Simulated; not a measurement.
# GeSb4Se: a trial structure relaxed, part 2 of 2

The task: take a trial cell of GeSb4Se to zero force and stress.

DFT PBE, scalar-relativistic, plane waves, PAW. The steps go on from the part before.

## 3. Full relaxation

input.yaml

```yaml
crystal:
  lattice:
    - [6.28035296, 0.0, 0.0]
    - [-3.14017648, 5.43894521, 0.0]
    - [0.0, 0.0, 4.95407942]
  atoms:
    - { symbol: Ge, position: [0.33333333, 0.66666667, 0.0] }
    - { symbol: Sb, position: [0.66666667, 0.33333333, 0.0] }
    - { symbol: Sb, position: [0.99856299, 0.4992815, 0.5] }
    - { symbol: Sb, position: [0.5007185, 0.4992815, 0.5] }
    - { symbol: Sb, position: [0.5007185, 0.00143701, 0.5] }
    - { symbol: Se, position: [0.0, 0.0, 0.0] }
basis:
  ecutwfc: 420
kpoints:
  mp_grid: { grid: [6, 6, 8] }
hamiltonian:
  xc: pbe
scf:
  occupations: { method: gaussian, width: 0.1 }
output:
  forces: true
  stress: true
  eigenvalues: true
relax:
  adjacent_minimum: "off"
  f_tol: 0.01
  max_steps: 80
  cell: { stress_tol: 0.05 }
```

Command:

```console
$ dft run input.yaml --threads 1 --pin off --max-ram 2560MiB --backend cpu --events-out ev --progress --plain --runs-dir out
```

The program printed:

```text
Warning: RAYON_NUM_THREADS=1 ignored (pool sized by the plan → 1); use --threads N
Engine: dft, x86_64-unknown-linux-gnu
Pseudopotentials: kind: paw
Pseudopotential: Ge, paw, valence charge 14, recommended cutoff 420 eV (normal), Ge.paw
Pseudopotential: Sb, paw, valence charge 15, recommended cutoff 420 eV (normal), Sb.paw
Pseudopotential: Se, paw, valence charge 16, recommended cutoff 420 eV (normal), Se.paw
Functional definition: PBE
  parameter kappa = 0.804
  parameter beta = 0.06672455060314922
  exchange = pbe_x(kappa = kappa, mu = beta*pi^2/3)
  correlation = pbe_c(beta = beta)
Crystal: 6 atoms, lattice volume = 169.224 Å³
Basis set: ecut = 420 eV, 3353 PW (Γ), exchange–correlation on 90×90×72 points (8 copies of the dense FFT grid, shifted against one another)
Bands: 54, of which v1, the nominal top of the filled ones, is band 45 counted from 1 (44 counted from 0)
Symmetry: 12 space group operations
Space group: P-6m2 (ITA 187), of the structure as read, at distance tolerance 5.5e-5 Å
k-points: 35 of 288 (time reversal used)
Non-local potential: Ge, projectors of the file, l = 0: 2, l = 1: 2, l = 2: 3, l = 3: 1
Non-local potential: Sb, projectors of the file, l = 0: 2, l = 1: 2, l = 2: 2, l = 3: 2
Non-local potential: Se, projectors of the file, l = 0: 2, l = 1: 2, l = 2: 3, l = 3: 1
PAW form: soft (Blöchl's): semilocal exchange-correlation on the pseudo side does not see the compensation charge
PAW one-centre angular grid: Ge, 590 points (default); XC on 64 Gauss nodes
PAW one-centre angular grid: Sb, 590 points (default); XC on 64 Gauss nodes
PAW one-centre angular grid: Se, 590 points (default); XC on 64 Gauss nodes
Initial density: superposition of atomic densities (neutral atoms: chi_scale 0, normalization atom), corrected by the library's trained network
Initial wavefunctions: pseudopotential atomic-orbital guess
Functional: x = pbe(κ = 0.804, μ = 0.2195149727645171), c = pbe(β = 0.06672455060314922)
SCF iter   1: F=—  HF=-35699.296563 eV  |F-HF|=—  |Δ(HF+E_count)|=         —  Δρ=3.03e-3  dr2=2.72e-2  ethr=1.77e-3  ⟨swp⟩=8.2  Hψ=7626  notcnv=0
preconditioner: auto → LDOS  [metal: Δε(μ)=0.032 eV  Ē_g=7.654 eV  σ=0.100 eV  W_gap=0.18  n_scr=44 (ndim 8)  ℏωp=15.6 eV  f_vac=0.018  D(μ)=4.16/eV (n_scr^D=26)  β→1.0]
SCF iter   2: F=—  HF=-35699.290612 eV  |F-HF|=—  |Δ(HF+E_count)|=   5.95e-3  Δρ=1.14e-3  dr2=1.86e-3  ethr=3.02e-5  ⟨swp⟩=2.0  Hψ=3370  notcnv=0
SCF iter   3: F=—  HF=-35699.290130 eV  |F-HF|=—  |Δ(HF+E_count)|=   4.82e-4  Δρ=4.96e-4  dr2=5.02e-4  ethr=2.06e-6  ⟨swp⟩=2.0  Hψ=3189  notcnv=0
SCF iter   4: F=—  HF=-35699.289931 eV  |F-HF|=—  |Δ(HF+E_count)|=   1.99e-4  Δρ=1.35e-4  dr2=2.73e-5  ethr=5.58e-7  ⟨swp⟩=2.0  Hψ=3001  notcnv=0
SCF iter   5: F=—  HF=-35699.289921 eV  |F-HF|=—  |Δ(HF+E_count)|=   1.03e-5  Δρ=3.05e-5  dr2=2.14e-6  ethr=3.04e-8  ⟨swp⟩=2.0  Hψ=3187  notcnv=0
SCF iter   6: F=—  HF=-35699.289921 eV  |F-HF|=—  |Δ(HF+E_count)|=   2.01e-7  Δρ=7.55e-6  dr2=1.11e-7  ethr=2.38e-9  ⟨swp⟩=2.0  Hψ=2494  notcnv=0
SCF iter   7: F=-35699.289921 eV  HF=-35699.289921 eV  |F-HF|=3.75e-9  |Δ(HF+E_count)|=   1.19e-8  Δρ=1.28e-6  dr2=6.30e-9  ethr=1.11e-10  ⟨swp⟩=9.9  Hψ=7529  notcnv=0
SCF 1 converged in 7 iterations: F = -35699.289921 eV  dr2 = 6.30e-9
relax step   1: F+E_penalty+E_count = -35699.28992080 eV  Δ(F+E_penalty+E_count) = +0.000e0 eV  max|allowed force component| = 3.943e-1 eV/Å  Δτ_max = 0.0000 Å  P = +0.628 GPa  Ω = 169.224 Å³  (7 SCF iters, dr2 threshold 1.00e-7 eV, accepted)
Crystal: 6 atoms, lattice volume = 171.027 Å³
Basis set: ecut = 420 eV, 3335 PW (Γ), exchange–correlation on 90×90×72 points (8 copies of the dense FFT grid, shifted against one another)
Initial density: handed on by an earlier stage of this run
Initial wavefunctions: those handed on with the density
iter 1 solved again at ethr=6.62e-5 eV; its pass at ethr=3.10e-3 eV (dr2=5.96e-2 eV) is discarded
SCF iter   1: F=—  HF=-35699.534284 eV  |F-HF|=—  |Δ(HF+E_count)|=         —  Δρ=4.32e-3  dr2=6.01e-2  ethr=6.62e-5  ⟨swp⟩=2.0  Hψ=10598  notcnv=0
preconditioner: auto → LDOS  [metal: Δε(μ)=0.048 eV  Ē_g=7.586 eV  σ=0.100 eV  W_gap=0.26  n_scr=46 (ndim 8)  ℏωp=15.6 eV  f_vac=0.017  D(μ)=3.22/eV (n_scr^D=20)  β→1.0]
SCF iter   2: F=—  HF=-35699.526172 eV  |F-HF|=—  |Δ(HF+E_count)|=   8.11e-3  Δρ=2.08e-3  dr2=1.77e-2  ethr=6.62e-5  ⟨swp⟩=2.0  Hψ=3431  notcnv=0
SCF iter   3: F=—  HF=-35699.522880 eV  |F-HF|=—  |Δ(HF+E_count)|=   3.29e-3  Δρ=7.79e-4  dr2=2.11e-3  ethr=1.96e-5  ⟨swp⟩=2.0  Hψ=3261  notcnv=0
SCF iter   4: F=—  HF=-35699.522340 eV  |F-HF|=—  |Δ(HF+E_count)|=   5.40e-4  Δρ=1.49e-4  dr2=3.78e-5  ethr=2.34e-6  ⟨swp⟩=2.0  Hψ=3105  notcnv=0
SCF iter   5: F=—  HF=-35699.522333 eV  |F-HF|=—  |Δ(HF+E_count)|=   6.40e-6  Δρ=2.71e-5  dr2=1.03e-6  ethr=4.20e-8  ⟨swp⟩=2.0  Hψ=3430  notcnv=0
SCF iter   6: F=-35699.522333 eV  HF=-35699.522333 eV  |F-HF|=1.22e-7  |Δ(HF+E_count)|=   2.01e-7  Δρ=9.51e-6  dr2=2.32e-7  ethr=6.67e-10  ⟨swp⟩=7.2  Hψ=8493  notcnv=0
SCF 2 converged in 6 iterations: F = -35699.522333 eV  dr2 = 2.32e-7
relax step   2: F+E_penalty+E_count = -35699.52233333 eV  Δ(F+E_penalty+E_count) = -2.324e-1 eV  max|allowed force component| = 7.327e-2 eV/Å  Δτ_max = 0.0544 Å  P = -0.492 GPa  Ω = 171.027 Å³  energy of the carried Pulay correction = -3.299e-4 eV  (6 SCF iters, dr2 threshold 6.00e-7 eV, accepted)
Crystal: 6 atoms, lattice volume = 165.068 Å³
Basis set: ecut = 420 eV, 3211 PW (Γ), exchange–correlation on 90×90×72 points (8 copies of the dense FFT grid, shifted against one another)
iter 1 solved again at ethr=5.27e-5 eV; its pass at ethr=3.10e-3 eV (dr2=4.75e-2 eV) is discarded
SCF iter   1: F=—  HF=-35699.609068 eV  |F-HF|=—  |Δ(HF+E_count)|=         —  Δρ=3.84e-3  dr2=4.85e-2  ethr=5.27e-5  ⟨swp⟩=2.1  Hψ=10928  notcnv=0
preconditioner: auto → LDOS  [metal: Δε(μ)=0.084 eV  Ē_g=7.771 eV  σ=0.100 eV  W_gap=0.39  n_scr=46 (ndim 8)  ℏωp=15.8 eV  f_vac=0.016  D(μ)=2.13/eV (n_scr^D=8)  β→1.0]
SCF iter   2: F=—  HF=-35699.602873 eV  |F-HF|=—  |Δ(HF+E_count)|=   6.20e-3  Δρ=1.53e-3  dr2=1.28e-2  ethr=5.27e-5  ⟨swp⟩=2.1  Hψ=2715  notcnv=0
SCF iter   3: F=—  HF=-35699.600400 eV  |F-HF|=—  |Δ(HF+E_count)|=   2.47e-3  Δρ=5.62e-4  dr2=1.17e-3  ethr=1.42e-5  ⟨swp⟩=2.0  Hψ=3128  notcnv=0
SCF iter   4: F=—  HF=-35699.600122 eV  |F-HF|=—  |Δ(HF+E_count)|=   2.79e-4  Δρ=1.35e-4  dr2=4.42e-5  ethr=1.30e-6  ⟨swp⟩=2.0  Hψ=3435  notcnv=0
SCF iter   5: F=—  HF=-35699.600112 eV  |F-HF|=—  |Δ(HF+E_count)|=   9.74e-6  Δρ=3.38e-5  dr2=2.34e-6  ethr=4.92e-8  ⟨swp⟩=2.0  Hψ=3471  notcnv=0
SCF iter   6: F=-35699.600112 eV  HF=-35699.600112 eV  |F-HF|=5.36e-8  |Δ(HF+E_count)|=   4.07e-7  Δρ=7.72e-6  dr2=5.90e-8  ethr=6.67e-10  ⟨swp⟩=7.8  Hψ=9654  notcnv=0
SCF 3 converged in 6 iterations: F = -35699.600112 eV  dr2 = 5.90e-8
relax step   3: F+E_penalty+E_count = -35699.60011243 eV  Δ(F+E_penalty+E_count) = -7.778e-2 eV  max|allowed force component| = 2.912e-1 eV/Å  Δτ_max = 0.0195 Å  P = +1.640 GPa  Ω = 165.068 Å³  energy of the carried Pulay correction = +7.740e-4 eV  (6 SCF iters, dr2 threshold 6.00e-7 eV, accepted)
[... 11 lines left out ...]
relax step   4: F+E_penalty+E_count = -35699.62532991 eV  Δ(F+E_penalty+E_count) = -2.522e-2 eV  max|allowed force component| = 8.826e-2 eV/Å  Δτ_max = 0.0417 Å  P = -0.330 GPa  Ω = 170.162 Å³  energy of the carried Pulay correction = -1.722e-4 eV  (6 SCF iters, dr2 threshold 6.00e-7 eV, accepted)
[... 10 lines left out ...]
relax step   5: F+E_penalty+E_count = -35699.62860964 eV  Δ(F+E_penalty+E_count) = -3.280e-3 eV  max|allowed force component| = 4.122e-2 eV/Å  Δτ_max = 0.0111 Å  P = -0.040 GPa  Ω = 169.319 Å³  energy of the carried Pulay correction = -1.752e-5 eV  (5 SCF iters, dr2 threshold 4.87e-7 eV, accepted)
[... 9 lines left out ...]
relax step   6: F+E_penalty+E_count = -35699.62908806 eV  Δ(F+E_penalty+E_count) = -4.784e-4 eV  max|allowed force component| = 3.021e-4 eV/Å  Δτ_max = 0.0076 Å  P = +0.009 GPa  Ω = 169.317 Å³  energy of the carried Pulay correction = -1.711e-5 eV  (5 SCF iters, dr2 threshold 1.06e-7 eV, accepted)
[... 11 lines left out ...]
relax step   7: F+E_penalty+E_count = -35699.63104454 eV  Δ(F+E_penalty+E_count) = -1.956e-3 eV  max|allowed force component| = 5.778e-4 eV/Å  Δτ_max = 0.0000 Å  P = +0.043 GPa  Ω = 169.317 Å³  stress off target by 1.32e-1 GPa  SCF on the basis re-selected at this cell (its energy is not comparable with the rows above)  (7 SCF iters)
[... 9 lines left out ...]
relax step   8: F+E_penalty+E_count = -35699.63117738 eV  Δ(F+E_penalty+E_count) = -1.328e-4 eV  max|allowed force component| = 2.235e-3 eV/Å  Δτ_max = 0.0003 Å  P = +0.001 GPa  Ω = 169.486 Å³  energy of the carried Pulay correction = -2.947e-5 eV  (4 SCF iters, dr2 threshold 4.37e-8 eV, accepted)
iter 1 solved again at ethr=4.87e-7 eV; its pass at ethr=3.10e-3 eV (dr2=4.39e-4 eV) is discarded
SCF iter   1: F=—  HF=-35699.631168 eV  |F-HF|=—  |Δ(HF+E_count)|=         —  Δρ=4.10e-6  dr2=2.93e-8  ethr=4.87e-7  ⟨swp⟩=3.0  Hψ=11697  notcnv=0
eigensolver tolerance schedule: the retry pair's looser diagonalisation over-reported the residual by 14972.32 of it (diagonalisation noise at an unbounded share of the residual, at the tolerance the schedule requests for it); recorded, not acted on — ethr = c·dr2/N_el stays at c = 1.0e-1
SCF iter   2: F=—  HF=-35699.631209 eV  |F-HF|=—  |Δ(HF+E_count)|=   4.11e-5  Δρ=3.61e-6  dr2=4.09e-8  ethr=3.25e-11  ⟨swp⟩=3.3  Hψ=4694  notcnv=0
SCF iter   3: F=—  HF=-35699.631209 eV  |F-HF|=—  |Δ(HF+E_count)|=   1.19e-8  Δρ=7.95e-7  dr2=1.13e-9  ethr=3.25e-11  ⟨swp⟩=2.0  Hψ=3122  notcnv=0
SCF iter   4: F=—  HF=-35699.631209 eV  |F-HF|=—  |Δ(HF+E_count)|=  1.89e-10  Δρ=1.70e-7  dr2=6.98e-11  ethr=1.26e-12  ⟨swp⟩=2.0  Hψ=3224  notcnv=0
SCF iter   5: F=-35699.631209 eV  HF=-35699.631209 eV  |F-HF|=0.00e0  |Δ(HF+E_count)|=  2.18e-11  Δρ=5.32e-8  dr2=5.79e-12  ethr=1.00e-12  ⟨swp⟩=6.5  Hψ=6943  notcnv=0
SCF 9 converged in 5 iterations: F = -35699.631209 eV  dr2 = 5.79e-12
relax step   9: F+E_penalty+E_count = -35699.63120941 eV  Δ(F+E_penalty+E_count) = -3.204e-5 eV  max|allowed force component| = 2.171e-3 eV/Å  Δτ_max = 0.0000 Å  P = +0.000 GPa  Ω = 169.486 Å³  stress off target by 1.22e-2 GPa  SCF on the basis re-selected at this cell (its energy is not comparable with the rows above)  (5 SCF iters)
basis re-selected at this cell: Δ(F+E_penalty+E_count) = -3.204e-5 eV, ΔP = -0.000 GPa vs the last step (what re-selecting the basis moved, of the pressure what is left beyond the Pulay correction that the steps carried, after the strain that the cell walked since its last selection, with what the two solves' SCF thresholds leave and, on support functions, any second-order correction that the steps lacked; it is no measure of the basis error at this ecutwfc). This SCF's stress stands 1.22e-2 GPa from its target on what of the cell is left free (relax.cell.stress_tol is 5.00e-2 GPa) and its largest allowed force component is 2.17e-3 eV/Å (relax.f_tol is 1.00e-2 eV/Å): within both
SCF converged after 5 iterations
Free energy (F): -35699.631209 eV
Harris-Foulkes:  -35699.631209 eV  (|F-HF|=0.00e0)
Internal energy: -35699.620244 eV  (E = F + TS)
E sigma→0 (E₀):  -35699.625727 eV
Entropy (-TS):   -0.010965 eV (-1.828 meV/atom)
Fermi energy:    9.068885 eV
--- Per-component energies (eV) ---
  E_band       = -1222.630786
  E_kinetic    = 1050.585632
  E_local      = -11186.754629  (includes V_loc(G=0)·N_el)
  E_nonlocal   = 1265.155822
  E_hartree    = 5125.270675
  E_xc         = -731.029517
  E_vxc        = -544.058335  (∫ρ·V_xc dr)
  E_paw        = -22225.101367  (= ΣΔE_a)
  E_vpaw       = -2058.100134  (= ΣTr[D̂ρ^β])
  E_aug_tail   = -0.000266  (compensation charges beyond the density's cutoff)
  E_ewald      = -8997.746593
  E_smearing   = -0.010965  (= −TS)
  E_closure    = 0.000000  (closes the sum)
  Σ components = -35699.631209   (vs F -35699.631209, Δ=0.00e0)
--- Forces (eV/Å), atoms counted from 1 ---
  atom   1  Ge    -0.00000000    -0.00000000    -0.00000000
  atom   2  Sb    -0.00000000     0.00000000     0.00000000
  atom   3  Sb     0.00188034     0.00108562    -0.00000000
  atom   4  Sb    -0.00188034     0.00108562    -0.00000000
  atom   5  Sb    -0.00000000    -0.00217123     0.00000000
  atom   6  Se    -0.00000000    -0.00000000    -0.00000000
  max |Σ_I F_I| component: 6.51e-17 eV/Å
--- Stress (GPa, compression-positive) ---
       -0.005671      -0.000000      -0.000000
       -0.000000      -0.005671      -0.000000
       -0.000000       0.000000       0.012193
  P = ⅓ Tr σ = 0.0003 GPa (0.003 kbar)
--- Band table (eV; the first three rows and the last of 35) ---
  k-point 0: bands = ["-37.8819", "-37.8819", "-37.8041", "-37.8041", "-37.7779", "-20.3736", "-20.3678", "-20.3678", "-20.3458", "-20.3458", "-20.1943", "-20.1522", "-20.1522", "-20.0903", "-20.0265", "-20.0242", "-20.0242", "-19.9802", "-19.9802", "-19.9735", "-19.9735", "-19.9679", "-19.9343", "-19.9343", "-19.8750", "-15.9037", "-15.9023", "-15.9023", "-15.9003", "-15.9003", "-3.6907", "-2.1351", "0.4471", "1.4272", "1.4272", "1.5270", "3.7891", "4.7098", "5.2826", "5.2826", "7.8388", "7.8388", "8.0515", "8.0515", "8.1801", "8.5457", "8.9044", "8.9044", "12.3048", "12.3048", "12.5392", "13.9348", "13.9348", "13.9754"]
  k-point 1: bands = ["-37.8819", "-37.8819", "-37.8041", "-37.8041", "-37.7779", "-20.3742", "-20.3677", "-20.3677", "-20.3457", "-20.3457", "-20.1945", "-20.1523", "-20.1523", "-20.0893", "-20.0267", "-20.0247", "-20.0247", "-19.9800", "-19.9800", "-19.9735", "-19.9735", "-19.9679", "-19.9341", "-19.9341", "-19.8750", "-15.9036", "-15.9023", "-15.9023", "-15.9003", "-15.9003", "-3.6291", "-2.1699", "0.3570", "1.3316", "1.4585", "1.4585", "4.2863", "4.4392", "5.3451", "5.3451", "7.2781", "7.2781", "7.8072", "7.8072", "8.4363", "8.6611", "9.7204", "9.7204", "12.2525", "12.2525", "12.7515", "13.9880", "14.1662", "14.3035"]
  k-point 2: bands = ["-37.8819", "-37.8819", "-37.8041", "-37.8041", "-37.7779", "-20.3759", "-20.3674", "-20.3674", "-20.3455", "-20.3455", "-20.1948", "-20.1524", "-20.1524", "-20.0867", "-20.0270", "-20.0257", "-20.0257", "-19.9796", "-19.9796", "-19.9737", "-19.9737", "-19.9679", "-19.9336", "-19.9336", "-19.8750", "-15.9034", "-15.9023", "-15.9023", "-15.9003", "-15.9003", "-3.4497", "-2.2880", "0.0156", "1.2896", "1.5384", "1.5384", "3.6899", "5.5242", "5.5242", "5.5636", "6.5193", "6.5193", "7.4220", "7.4220", "8.2731", "9.6676", "10.9500", "10.9500", "12.2116", "12.2116", "12.4896", "13.4105", "14.0191", "15.0444"]
  k-point 34: bands = ["-37.8819", "-37.8819", "-37.8041", "-37.8041", "-37.7779", "-20.3770", "-20.3674", "-20.3674", "-20.3454", "-20.3453", "-20.1165", "-20.1132", "-20.0923", "-20.0561", "-20.0326", "-20.0138", "-20.0122", "-20.0077", "-19.9936", "-19.9848", "-19.9803", "-19.9795", "-19.9736", "-19.9715", "-19.9569", "-15.9030", "-15.9024", "-15.9024", "-15.9003", "-15.9002", "-2.4898", "-1.7481", "-1.3680", "-0.5312", "0.4782", "1.0698", "5.7659", "6.4248", "6.5723", "6.6920", "6.9096", "7.0563", "9.0982", "9.2514", "9.5324", "9.8638", "10.3750", "10.8930", "11.2469", "11.3431", "11.4583", "11.5190", "11.5523", "12.3628"]
--- Relaxed structure (7 steps of the walk, 7 accepted, 2 SCFs on fresh bases) ---
  F+E_penalty+E_count = -35699.63120941 eV   max|allowed force component| = 2.171e-3 eV/Å   (the final SCF, on the basis selected at the relaxed cell)
  cell:  # Å, volume = 169.4856 Å³
    - [5.969748471750884, -1.7242012781428934e-17, -6.85890254111135e-18]
    - [-2.984874235875442, 5.169953830739595, 3.4294512705556714e-18]
    - [-5.410451949622246e-18, -3.0393705597672748e-33, 5.491489129567161]
  atoms:
    - { symbol: Ge, position: [0.3333333333333333, 0.6666666666666666, 9.324134006107137e-35] }
    - { symbol: Sb, position: [0.6666666666666666, 0.3333333333333334, -9.62964972193618e-35] }
    - { symbol: Sb, position: [1.0078430561578484, 0.5039215280789242, 0.5] }
    - { symbol: Sb, position: [0.49607847192107596, 0.5039215280789242, 0.5] }
    - { symbol: Sb, position: [0.4960784719210759, -0.00784305615784814, 0.5] }
    - { symbol: Se, position: [5.391084435240479e-18, 7.258803695727391e-18, -1.666309726392999e-34] }
```

Wall time 5.5 min (1 thread of Intel Xeon at 2.70GHz, shared host); peak memory 0.61 GiB.

Step by step:

| step | energy from step 1 (eV/cell) | largest force component (eV/Å) | pressure (GPa) | volume (Å³) |
| --- | --- | --- | --- | --- |
| 1 | 0.0000 | 0.3943 | 0.63 | 169.22 |
| 2 | -0.2324 | 0.0733 | -0.49 | 171.03 |
| 3 | -0.3102 | 0.2912 | 1.64 | 165.07 |
| 4 | -0.3354 | 0.0883 | -0.33 | 170.16 |
| 5 | -0.3387 | 0.0412 | -0.04 | 169.32 |
| 6 | -0.3392 | 0.0003 | 0.01 | 169.32 |
| 7 | -0.3411 | 0.0006 | 0.04 | 169.32 |
| 8 | -0.3413 | 0.0022 | 0.00 | 169.49 |
| 9 | -0.3413 | 0.0022 | 0.00 | 169.49 |

Step 1 is the start. Steps 7, 9 each repeat the geometry before them on a plane-wave basis chosen anew, so the energy can jump there without any move.

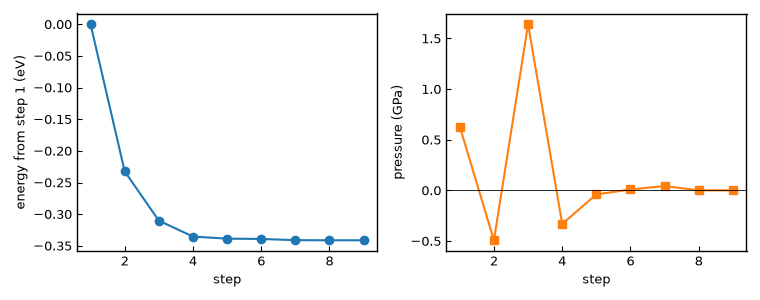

Energy and pressure along the relaxation.

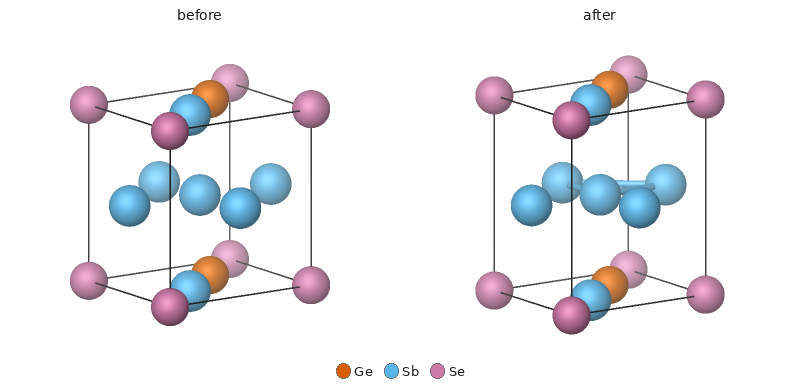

The structure before (left) and after (right) the relaxation, drawn at the same scale.

|  | before | after | change |
| --- | --- | --- | --- |
| a (Å) | 6.280 | 5.970 | -4.9 % |
| b (Å) | 6.280 | 5.970 | -4.9 % |
| c (Å) | 4.954 | 5.491 | +10.8 % |
| volume (Å³/atom) | 28.20 | 28.25 | +0.2 % |
| shortest distance (Å) | 3.065 | 2.915 | -4.9 % |
| space group (0.01 Å) | P-6m2 | P-6m2 | same |

Forces and stress were held to the start's 12 operations: a distortion of lower symmetry was not tested.

## 4. Outcome

This closing draws on all 2 parts.

| quantity | value |
| --- | --- |
| symmetry at the end (tolerance 0.05 Å) | space group P-6m2 (No. 187) |
| conventional cell | a = 5.970 Å, b = 5.970 Å, c = 5.491 Å, α = 90.00°, β = 90.00°, γ = 120.00° |
| volume | 28.25 Å³/atom |
| energy over the elements | +0.40 eV/atom |
| gap on the mesh | none (metal) |

What this shows: The space group P-6m2 (No. 187) is kept, at nearly the size of the first guess. With a positive formation energy it can't be a ground state. No finished test with a distortion of lower symmetry is shown, so the end may be a saddle point. The runs treat Sb without spin-orbit coupling.
